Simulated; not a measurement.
# Structure of Zn₃P₂S₈

Zn₃P₂S₈ in the tetragonal space group P4̄n2; a = 7.728 Å and c = 9.040 Å. The picture shows the structure after relaxing cell and atoms with PBEsol.

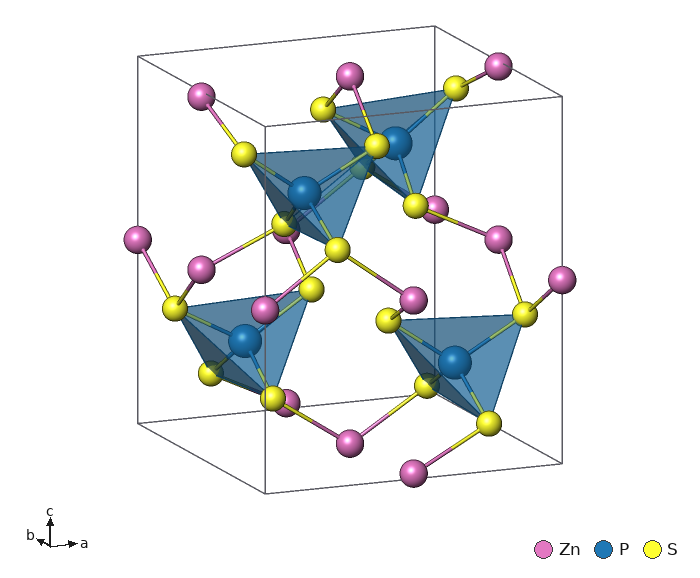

The P atoms sit inside the shaded polyhedra. Thin lines mark the conventional cell.

Of the 6 Zn atoms in the cell, 4 have four S neighbours, 2.29–2.38 Å away. The other 2 have four S neighbours, 2.33 Å away, at the corners of a tetrahedron. Each P has four S neighbours, 2.02–2.10 Å away, at the corners of a distorted tetrahedron. No two PS₄ tetrahedra have an atom in common. Taken together, the bonds run through the whole crystal in three dimensions.

With 2 formula units in a cell of 539.9 Å³ the density is 3.17 g/cm³. The structure is taken as given: this run doesn't tell whether it is the form that the compound takes at room conditions.

Run time: 1.8 min on 4 threads of Intel Xeon Platinum 8488C (Sapphire Rapids), shared host (cell relaxation, PBEsol, Zn3P2S8, 26 atoms, k-mesh 4×4×3, cutoff 420 eV).
